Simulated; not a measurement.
Field-gradient calculation, with input and output: Ga

- system: Ga (C2/c, 2 atoms in the cell)
- method: DFT, PBE, PAW with the program's default frozen-core files, scalar-relativistic, no spin polarisation

The structure derives from an entry of the Crystallography Open Database. Its volume is 1.02 times that of the source entry. It belongs to a series of runs on one base structure; here: volume scaled by 1.02, PAW files. Figures and captions count atoms from 1; the log counts them from 0 in places.

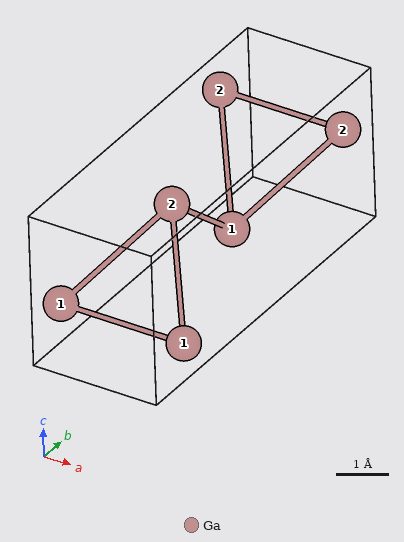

Figure 1. The input geometry (ball-and-stick view of the cell 2 times as large as that of the calculation, set on its symmetry axes, seen at an oblique angle; atoms are numbered from 1 in the order of the input).

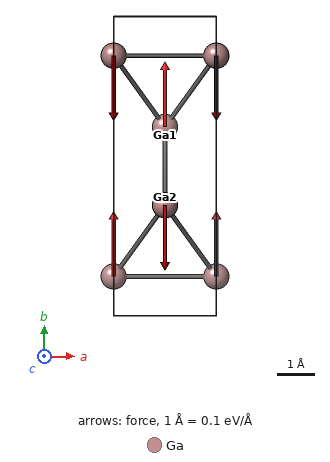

Figure 2. Forces on the atoms as red arrows (ball-and-stick view of the cell 2 times as large as that of the calculation, set on its symmetry axes, along the c axis; atoms are numbered from 1 in the order of the input). The largest act on Ga1, Ga2 (0.18 eV/Å). The geometry is not a stationary point of this energy.

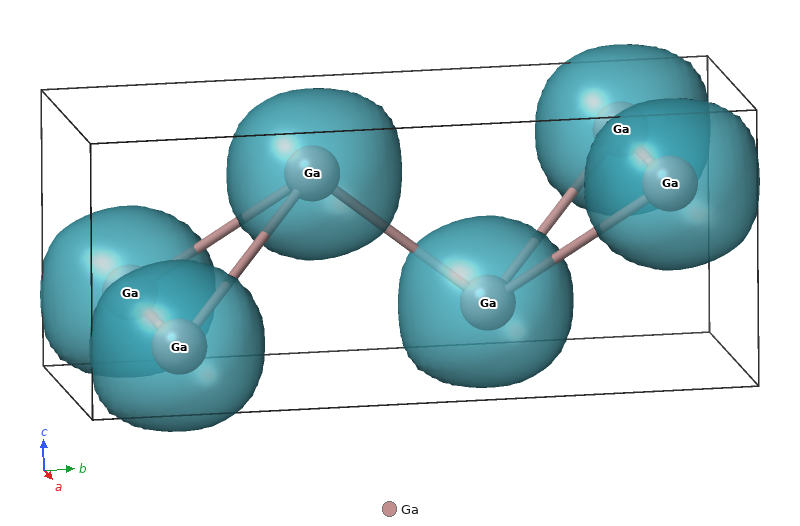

Figure 3. Isosurface of the valence charge density (pseudo) at 0.3 e/Å³ (cyan), seen slightly off an axis. Sticks mark near contacts. The outline is the cell set on symmetry axes. At this value the density breaks into separate islands; it holds about 85 % of the electrons treated as valence (semicore included). It is pinched off along the Ga–Ga (2.71 Å), Ga–Ga (2.78 Å), Ga–Ga (2.88 Å) and Ga–Ga (2.94 Å) contacts. On the grid the lowest density along these lines, outside the cores, is 0.26 e/Å³ (Ga–Ga, 2.71 Å), 0.23 e/Å³ (Ga–Ga, 2.78 Å), 0.2 e/Å³ (Ga–Ga, 2.88 Å) and 0.18 e/Å³ (Ga–Ga, 2.94 Å). In a PAW calculation such maps are meaningful between the atoms, not at the nuclei.

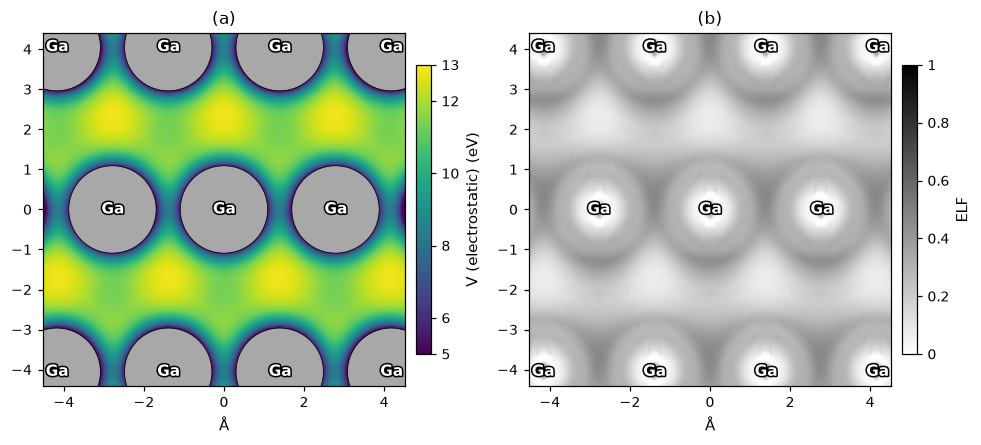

Figure 4. (a) electrostatic potential (local pseudopotential plus Hartree) felt by an electron; (b) ELF on the (001) plane of the conventional cell. Grey discs, where drawn, cover atomic cores. The section cuts through Ga sites. The strong features right at Ga lie inside the PAW spheres (semicore, d or f shells) and say nothing about bonding. Outside the cores the potential energy rises away from the atoms and is highest about 2.2 Å from the nearest atoms; outside the discs it spans about 8 eV, and its zero is arbitrary.

These pictures come from the run below.

## The input
```yaml
crystal:
  lattice:
    - [1.3921592073, -4.05316634, 0.0]
    - [1.3921592073, 4.05316634, 0.0]
    - [-0.1182278372, 0.0, 3.3519831592]
  atoms:
    - { symbol: Ga, position: [0.869, 0.131, 0.25] }
    - { symbol: Ga, position: [0.131, 0.869, 0.75] }
kpoints:
  mp_grid: { grid: [14, 14, 11] }
scf:
  occupations: { method: fermi_dirac, width: 0.03 }
hamiltonian:
  xc: pbe
  pseudopotentials: { kind: paw }
output:
  forces: true
  stress: true
  eigenvalues: true
  efg: { contact_densities: true }
  write_density: true
  write_potential: true
  elf: true
  volumetric_format: npy
```

Command:
```bash
dft run input.yaml --threads 1 --pin off --max-ram 3072MiB --backend cpu --events-out ev --progress --plain --runs-dir out
```

## The program's output
```
Engine: dft, aarch64-unknown-linux-gnu
Pseudopotentials: kind: paw
Pseudopotential: Ga, paw, valence charge 13, recommended cutoff 420 eV (normal), Ga.paw
Functional definition: PBE
  parameter kappa = 0.804
  parameter beta = 0.06672455060314922
  exchange = pbe_x(kappa = kappa, mu = beta*pi^2/3)
  correlation = pbe_c(beta = beta)
Crystal: 2 atoms, lattice volume = 37.828 Å³
Basis set: ecut = 420 eV, 743 PW (Γ), exchange–correlation on 60×60×48 points (8 copies of the dense FFT grid, shifted against one another)
Bands: 17, of which v1, the nominal top of the filled ones, is band 13 counted from 1 (12 counted from 0)
Symmetry: 4 space group operations
Space group: C2/c (ITA 15), of the structure as read, at distance tolerance 3.4e-5 Å
k-points: 582 of 2156
Non-local potential: Ga, projectors of the file, l = 0: 2, l = 1: 2, l = 2: 3, l = 3: 1
PAW form: soft (Blöchl's): semilocal exchange-correlation on the pseudo side does not see the compensation charge
PAW one-centre angular grid: Ga, 590 points (default); XC on 64 Gauss nodes
Initial density: superposition of atomic densities (neutral atoms: chi_scale 0, normalization atom), corrected by the library's trained network
Initial wavefunctions: pseudopotential atomic-orbital guess
Functional: x = pbe(κ = 0.804, μ = 0.2195149727645171), c = pbe(β = 0.06672455060314922)
SCF iter   1: F=—  HF=-7566.002273 eV  |F-HF|=—  |Δ(HF+E_count)|=         —  Δρ=1.19e-3  dr2=6.84e-4  ethr=1.77e-3  ⟨swp⟩=5.9  Hψ=47414  notcnv=0
preconditioner: auto → Kerker (q_TF=auto, 2.563 Å⁻¹)  [metal: Δε(μ)=0.004 eV  Ē_g=17.128 eV  σ=0.030 eV  W_gap=0.03  n_scr=12 (ndim 8)  ℏωp=30.8 eV  f_vac=0.000  D(μ)=0.60/eV (n_scr^D=2)]
SCF iter   2: F=—  HF=-7566.001771 eV  |F-HF|=—  |Δ(HF+E_count)|=   5.02e-4  Δρ=7.87e-4  dr2=3.43e-4  ethr=2.63e-6  ⟨swp⟩=2.0  Hψ=21157  notcnv=0
SCF iter   3: F=—  HF=-7566.001745 eV  |F-HF|=—  |Δ(HF+E_count)|=   2.59e-5  Δρ=4.53e-4  dr2=1.41e-4  ethr=1.32e-6  ⟨swp⟩=2.0  Hψ=15662  notcnv=0
SCF iter   4: F=—  HF=-7566.001748 eV  |F-HF|=—  |Δ(HF+E_count)|=   3.18e-6  Δρ=2.23e-4  dr2=1.05e-5  ethr=5.42e-7  ⟨swp⟩=2.5  Hψ=14604  notcnv=0
SCF iter   5: F=—  HF=-7566.001731 eV  |F-HF|=—  |Δ(HF+E_count)|=   1.74e-5  Δρ=5.13e-5  dr2=6.61e-7  ethr=4.06e-8  ⟨swp⟩=2.0  Hψ=17365  notcnv=0
SCF iter   6: F=—  HF=-7566.001731 eV  |F-HF|=—  |Δ(HF+E_count)|=   3.50e-7  Δρ=1.91e-5  dr2=7.48e-8  ethr=3.85e-10  ⟨swp⟩=6.3  Hψ=62355  notcnv=0
SCF iter   7: F=-7566.001731 eV  HF=-7566.001731 eV  |F-HF|=1.43e-9  |Δ(HF+E_count)|=   5.60e-8  Δρ=2.66e-6  dr2=2.52e-9  ethr=2.88e-10  ⟨swp⟩=8.0  Hψ=63424  notcnv=0
SCF 1 converged in 7 iterations: F = -7566.001731 eV  dr2 = 2.52e-9
  greatest PAW one-centre occupation: 0.994 electrons in one spin orbital (limit 2), on the Ga atom at site 1 (counted from 0), in its partial waves of l = 2
SCF converged after 7 iterations
Free energy (F): -7566.001731 eV
Harris-Foulkes:  -7566.001731 eV  (|F-HF|=1.43e-9)
Internal energy: -7565.999911 eV  (E = F + TS)
E sigma→0 (E₀):  -7566.000821 eV
Entropy (-TS):   -0.001820 eV (-0.910 meV/atom)
Fermi energy:    9.634422 eV
--- Per-component energies (eV) ---
  E_band       = -73.923447
  E_kinetic    = 229.717886
  E_local      = -3614.549122  (includes V_loc(G=0)·N_el)
  E_nonlocal   = 844.732012
  E_hartree    = 1697.466286
  E_xc         = -138.758980
  E_vxc        = -116.354895  (∫ρ·V_xc dr)
  E_paw        = -3971.714856  (= ΣΔE_a)
  E_vpaw       = -812.400602  (= ΣTr[D̂ρ^β])
  E_aug_tail   = -0.000225  (compensation charges beyond the density's cutoff)
  E_ewald      = -2612.892913
  E_smearing   = -0.001820  (= −TS)
  E_closure    = -0.000000  (closes the sum)
  Σ components = -7566.001731   (vs F -7566.001731, Δ=0.00e0)
--- Forces (eV/Å), atoms counted from 1 ---
  atom   1  Ga     0.00000000     0.17827583     0.00000000
  atom   2  Ga     0.00000000    -0.17827583     0.00000000
  max |Σ_I F_I| component: 0.00e0 eV/Å
--- Stress (GPa, compression-positive) ---
        0.665212       0.000000      -0.066973
        0.000000       0.768198       0.000000
       -0.066973       0.000000       0.485390
  P = ⅓ Tr σ = 0.6396 GPa (6.396 kbar)
--- PAW observables at the nuclei: V_zz in 10²¹ V/m², potentials from the cell's mean, atoms counted from 1 ---
  atom   1  Ga V_zz =    +2.576108   η = 0.4783   by run symmetry: allowed
            electrostatic potential = -4132.935219 V   contact ρ = 187439.993890 e/Å³
  atom   2  Ga V_zz =    +2.576108   η = 0.4783   by run symmetry: allowed
            electrostatic potential = -4132.935219 V   contact ρ = 187439.993890 e/Å³
--- Band table (eV; the first three rows and the last of 582) ---
  k-point 0: bands = ["-5.4787", "-5.4686", "-5.4355", "-5.4104", "-5.1511", "-5.1498", "-5.1225", "-5.1202", "-5.1065", "-4.9758", "-1.4471", "7.5950", "7.9478", "11.2544", "15.0254", "19.1715", "19.6559"]
  k-point 1: bands = ["-5.4852", "-5.4549", "-5.4352", "-5.3982", "-5.1691", "-5.1669", "-5.1093", "-5.1051", "-5.1044", "-4.9886", "-1.3354", "7.7259", "7.7744", "10.5093", "16.2406", "18.7680", "18.9736"]
  k-point 2: bands = ["-5.4919", "-5.4353", "-5.4224", "-5.3680", "-5.1951", "-5.1924", "-5.1169", "-5.0832", "-5.0825", "-5.0233", "-0.9992", "6.9389", "8.1150", "9.8561", "17.0729", "17.1194", "18.6317"]
  k-point 581: bands = ["-5.4441", "-5.4212", "-5.3544", "-5.3483", "-5.1726", "-5.1667", "-5.1407", "-5.1360", "-5.1257", "-5.1089", "3.3280", "3.6386", "5.4110", "5.7221", "19.7848", "20.8241", "21.1636"]
```

## File v_z.tsv
```
# z_ang	v_es[eV]	v_tot[eV]
# format = dft-planar-average/11
# xc	pbe
# density_cutoff_ev	1680
# datasets	Ga=:simpson_from_first_knot:soft
# lattice	1.392159207	-4.053166340	0.000000000
# lattice	1.392159207	4.053166340	0.000000000
# lattice	-0.118227837	0.000000000	3.351983159
# sites	2
# site	31	1.362602248	-2.991236759	0.837995790
# site	31	1.303488329	2.991236759	2.513987369
0.000000	6.722937e0	-2.938757e0
0.139753	6.485575e0	-3.245238e0
0.279506	5.950742e0	-3.991940e0
0.419258	5.421579e0	-4.798571e0
0.559011	5.013322e0	-5.441295e0
0.698764	4.755570e0	-5.853111e0
0.838517	4.668393e0	-5.994603e0
0.978270	4.755570e0	-5.853111e0
1.118023	5.013322e0	-5.441295e0
1.257775	5.421579e0	-4.798571e0
1.397528	5.950742e0	-3.991940e0
1.537281	6.485575e0	-3.245238e0
1.677034	6.722937e0	-2.938757e0
1.816787	6.485575e0	-3.245238e0
1.956539	5.950742e0	-3.991940e0
2.096292	5.421579e0	-4.798571e0
2.236045	5.013322e0	-5.441295e0
2.375798	4.755570e0	-5.853111e0
2.515551	4.668393e0	-5.994603e0
2.655303	4.755570e0	-5.853111e0
2.795056	5.013322e0	-5.441295e0
2.934809	5.421579e0	-4.798571e0
3.074562	5.950742e0	-3.991940e0
3.214315	6.485575e0	-3.245238e0
```

## Results in brief

| quantity | value |
| --- | --- |
| outcome | converged |
| space group (tolerance 0.01 Å) | C2/c (15) |
| electrons treated | 26 |
| free energy | −7566.0017 eV |
| Fermi energy | 9.634 eV |
| pressure | 0.64 GPa |
| field gradient V_zz (10²¹ V/m²) | Ga 2.58, Ga 2.58 |
| largest force (length of the vector) | 0.178 eV/Å |
| hardware | 1 thread of Arm Neoverse V2, 112 GiB of memory available, shared host |
| wall time | 29 s |
| peak memory | 0.56 GiB |
